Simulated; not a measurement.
# Atomic motion in the optical modes of Ca₂Si

Ca₂Si, cubic, space group Fm3̄m (No. 225), with a = 7.002 Å. The arrows show how the atoms move in two of the vibrations at the zone centre; half a period later all arrows turn round. Modes computed with LDA by linear response (a plane-wave cutoff of 420 eV and 8 × 8 × 8 k-points), at the computed lattice constants.

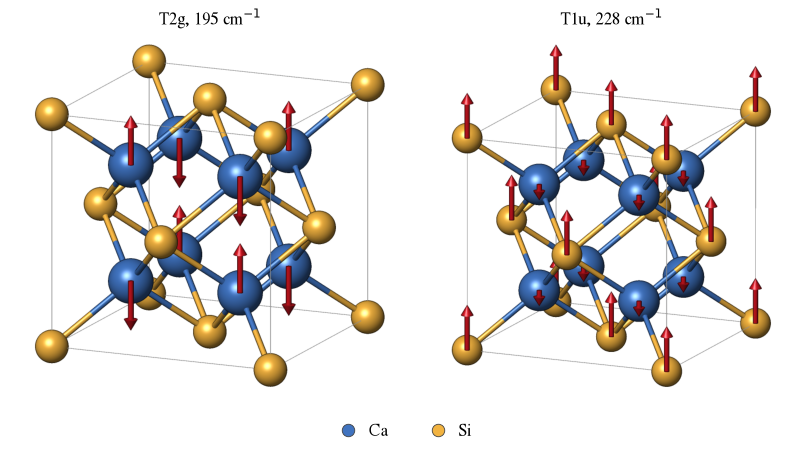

The T2g mode at 195 cm⁻¹ is threefold, so the motion can also point elsewhere; in it the Si atom stays at rest and the Ca atoms move. It absorbs no infrared light. The T1u mode at 228 cm⁻¹ is threefold, so the motion can also point elsewhere; in it Si has 74 % of the kinetic energy. It absorbs infrared light. The electric field that a polar vibration sets up near the zone centre splits off a longitudinal mode at a higher frequency, which isn't drawn here.

The run says nothing on whether this crystal structure is the stable one.

Measured cost: 43 s on 2 threads of Arm Neoverse V2, shared host (DFPT phonons, LDA, Ca2Si, 3 atoms, k-mesh 8×8×8, cutoff 420 eV).
